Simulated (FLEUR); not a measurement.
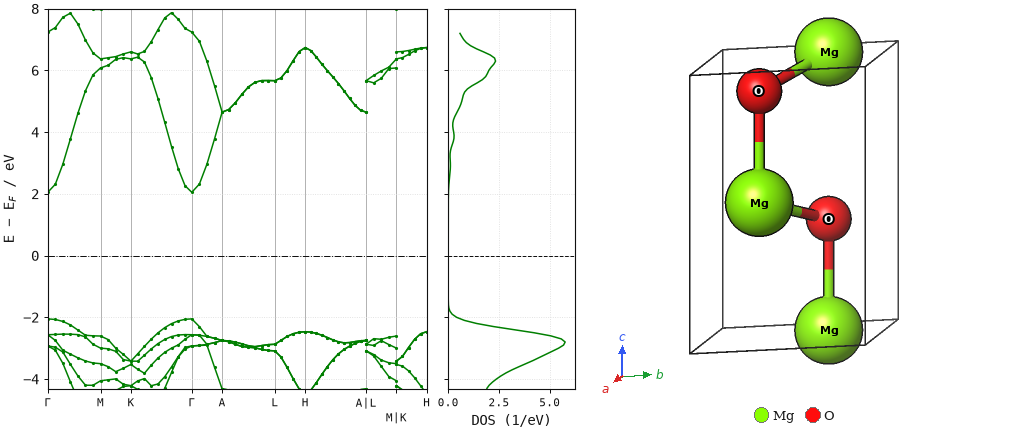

Band structure and density of states, beside the structure. Energies are counted from the Fermi level. The DOS curve is built from the levels of the k mesh with Gaussians 0.55 eV wide, which also blur the band edges; ripples of that width can come from the mesh.

System: wurtzite MgO, space group P6_3mc, 4 atoms in the cell, volume scaled by a factor 0.88.

Space group P6_3mc (No. 186). a = 3.170 Å, b = 3.170 Å, c = 4.775 Å, α = 90.00°, β = 90.00°, γ = 120.00°
```json
{"atom": "Mg", "site": "2b", "symmetry": "3m.", "x": "0.6667", "y": "0.3333", "z": "0.5022"}
{"atom": "O", "site": "2b", "symmetry": "3m.", "x": "0.6667", "y": "0.3333", "z": "0.9024"}
```

Level of theory: LDA, all-electron, no spin polarisation, no spin-orbit coupling, 9×9×6 k mesh; code FLEUR.

Q: Is there a gap? Give its size, its kind and where the band edges lie.

A: An insulator. The gap along this path is 4.10 eV and direct: both edges lie at Γ.

Q: What are the direct gaps at H, L and Γ?

A: The direct gaps are 9.21 eV at H, 8.54 eV at L and 4.10 eV at Γ.

Q: Where is the tallest peak of the filled states in the window?

A: Within the window shown, the tallest peak of the filled states lies 0.7 eV under the valence-band top, at about 5.8 states per eV and cell.

LDA, GGA and most meta-GGA functionals understate gaps. The usual form of MgO is rocksalt.

The LDA band structure behind this (4 atoms in its input) took 1.8 min of wall time on one thread of Intel Xeon at 2.8 GHz (Skylake/Cascade Lake). Launch command: `inpgen -f crystal.txt -profile fastHighL; fleur; fleur (bands)`. The host was shared with other jobs, which can slow a run.
